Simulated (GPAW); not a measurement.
# What local fields do to AlN

AlN (space group P6₃mc, No. 186), with a = 3.113 Å and c = 4.981 Å. The run used PBE in GPAW, with local fields in the random-phase approximation (RPA), on a mesh of 15 × 15 × 8 k-points, with Lorentzian lines of 0.24 eV full width, widened afterwards by a Gaussian of 0.38 eV to dampen the ripples of the k-mesh. The field points across the optic axis.

An outer field makes the electrons answer unevenly within the cell, and that unevenness acts back on them. Leaving it out gives the dashed curve.

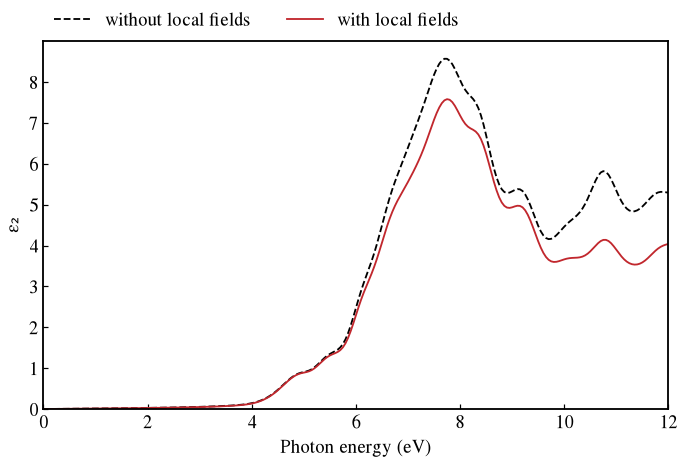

Local fields take the electrons' dielectric constant ε∞ from 4.56 to 4.24, a change of −7.1 %. Over the range shown they shrink the area under ε₂ by 15 %. The tallest peak of ε₂ stays near 7.8 eV while its height goes from 8.57 to 7.58.

Weak waves in the curves can still stem from the k-mesh. The attraction between electron and hole is left out; it would move strength to lower energies. Since PBE tends to underestimate gaps, a measured spectrum probably starts at higher energy, and what the run absorbs below the true gap is an error of the functional.

Unless a measurement is named, the values are calculated.

Wall times in the study that this comes from, which may hold more runs than are used here (GPAW, PBE, AlN, 4 atoms, cutoff 550 eV), all on 1 thread of Arm Neoverse V2, shared host:

| run | k-mesh | local-field cutoff | wall time |
| --- | --- | --- | --- |
| SCF | 9×9×5 | – | 14 s |
| states at fixed density | 15×15×8 | – | 3.4 min |
| dielectric function | 15×15×8 | 70 eV | 19 s |

Each time is that of one step. Some steps read the files of earlier runs, which need not all be listed here.
